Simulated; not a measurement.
# Bands by layer and vacuum level of bilayer T-ZrS2, part 3 of 3

How far below the vacuum do the levels of bilayer T-ZrS2 lie, and where along the normal do they sit?

DFT, PBEsol, plane-wave PAW, default files, scalar-relativistic (the session's first sound run).

So far, gap on the k-mesh (eV): step 2 (relaxing the atoms) 0.958; step 3 (bands by layer) 0.966.

## (4) With spin–orbit coupling

This step: DFT, PBEsol, plane-wave PAW, default files, with spin-orbit coupling.

Spin–orbit coupling splits and shifts levels of heavy atoms, so the bands are solved again with spinors.

input.yaml

```yaml
crystal:
  lattice:
    - [3.6299990409, -3.0e-10, 0.0]
    - [-1.8149995202, 3.1436713853, 0.0]
    - [0.0, 0.0, 23.76564]
  atoms:
    - { symbol: S, position: [0.3333333333, 0.6666666667, 0.6775613198] }
    - { symbol: Zr, position: [0.0, 0.0, 0.6168457856] }
    - { symbol: S, position: [0.6666666667, 0.3333333333, 0.5561291277] }
    - { symbol: S, position: [0.3333333333, 0.6666666667, 0.4438708723] }
    - { symbol: Zr, position: [0.0, 0.0, 0.3831542144] }
    - { symbol: S, position: [0.6666666667, 0.3333333333, 0.3224386802] }
kpoints:
  mp_grid: { grid: [12, 12, 1] }
  band_path:
    path:
      - [0.3333333333333, 0.3333333333333, 0.0]
      - [0.0, 0.0, 0.0]
      - [0.5, 0.0, 0.0]
      - [0.3333333333333, 0.3333333333333, 0.0]
    npoints: 20
scf:
  occupations: { method: fermi_dirac, width: 0.02 }
  n_extra_bands: 18
hamiltonian:
  xc: pbesol
  pseudopotentials: { kind: paw_fr }
output:
  forces: true
  write_potential: true
  volumetric_format: []
  fatbands: true
magnetization:
  noncollinear: true
  spin_orbit: true
```

Launch:

```
dft run input.yaml --threads 4 --pin off --max-ram 10240MiB --backend cpu --events-out ev --progress --plain --runs-dir out
```

Numbers of over 12 decimals in the logs are rounded to 6 here.

What it wrote:

```text
[...]
non-collinear run that drives no moment, with spin-orbit: no starting moment large enough to seed its density (crystal.atoms[].spin), no starting occupations that ask for one, no magnetisation constraint and no magnetic field, so the semilocal B_xc is pinned to zero
Crystal: 6 atoms, lattice volume = 271.202 Å³
Basis set: ecut = 420 eV, 5215 PW (Γ), exchange–correlation on 50×50×320 points (8 copies of the dense FFT grid, shifted against one another)
Bands: 66, of which v1, the nominal top of the filled ones, is band 48 counted from 1 (47 counted from 0)
Symmetry: 12 space group operations + 12 with time reversal
[...]
k-points: 19 of 144
Projection manifold: j_resolved (fully-relativistic pseudo-atomic orbitals)
[...]
SCF iter   1: F=—  HF=-11809.479395 eV  |F-HF|=—  |Δ(HF+E_count)|=         —  Δρ=3.40e-2  dr2=4.80e0  dr2_m=0.00e0 (ungated)  ethr=3.10e-3  |M|=0.00e0 ∫|m|=0.00e0 μB  |m|>n=0.0e0 m-floor=0.0e0 τ_xc=0.0e0  β_m=0.30  ⟨swp⟩=7.1  Hψ=3323  notcnv=0  defer=22
[...]
spin=Noncollinear: Resta preconditioning applied to the charge; magnetization (m_x, m_y, m_z) channels mix plain (no charge-response kernel on spin).
SCF iter   2: F=—  HF=-11808.375570 eV  |F-HF|=—  |Δ(HF+E_count)|=    1.10e0  Δρ=1.98e-2  dr2=1.50e0  dr2_m=0.00e0 (ungated)  ethr=3.10e-3  |M|=0.00e0 ∫|m|=0.00e0 μB  |m|>n=0.0e0 m-floor=0.0e0 τ_xc=0.0e0  β_m=0.46  ⟨swp⟩=2.2  Hψ=1014  notcnv=0  defer=226
[...]
SCF iter   9: F=-11807.944189 eV  HF=-11807.944189 eV  |F-HF|=4.23e-9  |Δ(HF+E_count)|=   5.98e-8  Δρ=4.76e-6  dr2=7.44e-8  dr2_m=0.00e0 (ungated)  ethr=2.08e-10  |M|=0.00e0 ∫|m|=0.00e0 μB  |m|>n=0.0e0 m-floor=0.0e0 τ_xc=0.0e0  ⟨swp⟩=19.6  Hψ=6187  notcnv=0
SCF 1 converged in 9 iterations: F = -11807.944189 eV  dr2 = 7.44e-8
[...]
SCF converged after 9 iterations
Magnetization: |M| = 0.0000 μB,  M = (+0.0000, +0.0000, +0.0000) μB
Absolute magnetization: 0.0000 μB (∫|m|)
  site 0: m = (+0.0000, +0.0000, +0.0000) μB, |m| = 0.0000 μB  (R = 1.05 Å)
  site 1: m = (+0.0000, +0.0000, +0.0000) μB, |m| = 0.0000 μB  (R = 1.05 Å)
  site 2: m = (+0.0000, +0.0000, +0.0000) μB, |m| = 0.0000 μB  (R = 1.05 Å)
  site 3: m = (+0.0000, +0.0000, +0.0000) μB, |m| = 0.0000 μB  (R = 1.05 Å)
  site 4: m = (+0.0000, +0.0000, +0.0000) μB, |m| = 0.0000 μB  (R = 1.05 Å)
  site 5: m = (+0.0000, +0.0000, +0.0000) μB, |m| = 0.0000 μB  (R = 1.05 Å)
Free energy (F): -11807.944189 eV
[...]
Internal energy: -11807.944189 eV  (E = F + TS)
E sigma→0 (E₀):  -11807.944189 eV
Fermi energy:    0.798634 eV
[...]
--- Forces (eV/Å), atoms counted from 1 ---
  atom   1  S      0.00000000    -0.00000000     0.07606313
  atom   2  Zr    -0.00000000     0.00000000     0.08240970
  atom   3  S     -0.00000000     0.00000000     0.00686579
  atom   4  S      0.00000000    -0.00000000    -0.00686579
  atom   5  Zr     0.00000000    -0.00000000    -0.08240970
  atom   6  S     -0.00000000     0.00000000    -0.07606313
  max |Σ_I F_I| component: 1.85e-17 eV/Å
--- Band table (eV; the first three rows and the last of 19) ---
  k-point 0: bands = [... 44 lower, 0.2732, 0.2732, 0.3493, 0.3493, 1.8765, 1.8765, 1.8796, 1.8796, ... 14 higher]
  k-point 1: bands = [... 44 lower, 0.0912, 0.0912, 0.1741, 0.1741, 1.9429, 1.9429, 1.9965, 1.9965, ... 14 higher]
  k-point 2: bands = [... 44 lower, -0.2740, -0.2740, 0.1696, 0.1696, 1.8782, 1.8782, 1.9231, 1.9231, ... 14 higher]
  k-point 18: bands = [... 44 lower, -1.4867, -1.4867, -1.1330, -1.1330, 2.6092, 2.6092, 2.6989, 2.6989, ... 14 higher]
```

It took 88 s on 4 threads of Intel Xeon 6975P-C (Granite Rapids), shared host; peak memory 1.9 GiB; 5.8 min of CPU time.

This step gave:

```yaml
free_energy: -11807.9442 eV
fermi_energy: 0.7986 eV
gap_on_the_k_mesh: 0.9228 eV
gap_on_the_path: 0.9228 eV
least_direct_gap_on_the_path: 1.527 eV
valence_top_on_path: 0 eV
ionisation_potential_upper_face: 6.313 eV
upper_vacuum_level_less_the_lowest_empty_level_kohn_sham_affinity: 5.39 eV
ionisation_potential_lower_face: 6.313 eV
```

The electronic bands at the labelled points (eV, zero at the valence-band maximum; v1 is the highest filled band, c1 the lowest empty one):

```tsv
point	v4	v3	v2	v1	c1	c2	c3	c4
K	-1.84	-1.84	-1.48	-1.48	2.26	2.26	2.35	2.35
Γ	-0.08	-0.08	0.00	0.00	1.53	1.53	1.53	1.53
M	-0.98	-0.98	-0.86	-0.86	0.92	0.92	1.02	1.02
K	-1.84	-1.84	-1.48	-1.48	2.26	2.26	2.35	2.35
```

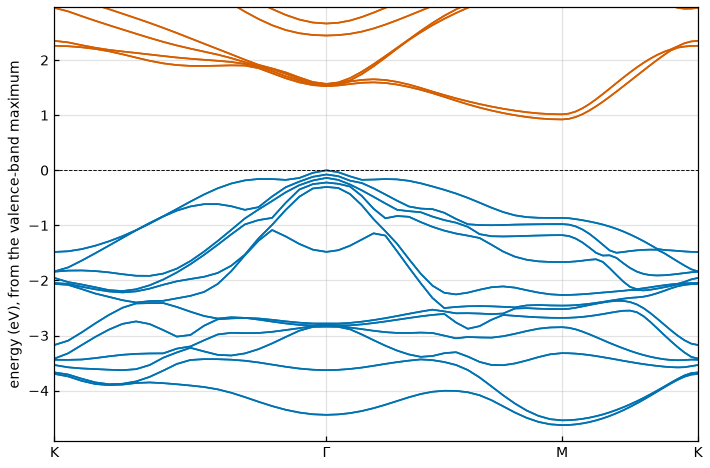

Electronic bands along the path; lines of filled and empty bands in two colours.

The two runs compared:

```tsv
quantity	this run	base run	difference
ionisation potential, upper face (eV)	6.3127	6.3562	-0.0435
upper vacuum level less the lowest empty level (Kohn–Sham affinity) (eV)	5.39	5.3907	-7.0e-4
gap on the k-mesh (eV)	0.92276	0.96557	-0.0428
```

One result that differs is the gap on the k-mesh, 0.923 eV against 0.966 eV.

## (5) What came out

| Property | Result |
| --- | --- |
| ionisation potential | 6.36 eV |
| electron affinity (Kohn–Sham) | 5.39 eV |

In words: The valence top of bilayer T-ZrS2 lies 6.36 eV below the vacuum and the lowest empty level 5.39 eV without spin–orbit coupling (6.31 and 5.39 eV with it). The gap on the path is indirect, from Γ to M; with spin–orbit coupling it is indirect, from Γ to M, 0.92 eV. At 21.2 eV the valence spectrum has its highest listed peaks within 9.85 eV at 1.2 eV (S 3p), 2.5 eV (S 3p) and 3.3 eV (S 3p). At 1486.7 eV the valence spectrum has its highest listed peaks within 13 eV at 1.2 eV (S 3p), 2.5 eV (mixed, S 3p leading), 3.3 eV (mixed, S 3p leading) and 11.5 eV (S 3s), and the deeper Zr 4p line at 26.8 eV is higher still (without the spin–orbit splitting that a measurement shows). The shell named is the one with most of the intensity, cross sections included, not always the one with most states there. With spin-orbit coupling on, the ionisation potential moves from 6.36 to 6.31 eV. The in-plane lattice is the parent's, not this functional's own, and band edges are sensitive to such strain. The affinity uses the Kohn–Sham gap, which is too small, so the true affinity is lower and the true ionisation potential usually higher.

[Logs are printed without paths, hosts, clocks, repeated set-up lines and the standing remarks that a program may print on its own settings, such as how far it seeks lower states.]

[Hosts, paths, dates, database ids (printed as entryN), source tags and the programs' standing remarks are cut or masked in the printed files.]

[Maps of the electrostatic potential energy from the program leave out the sawtooth potential of an applied field or a dipole correction, so their vacuum need not be flat; work functions include it.]
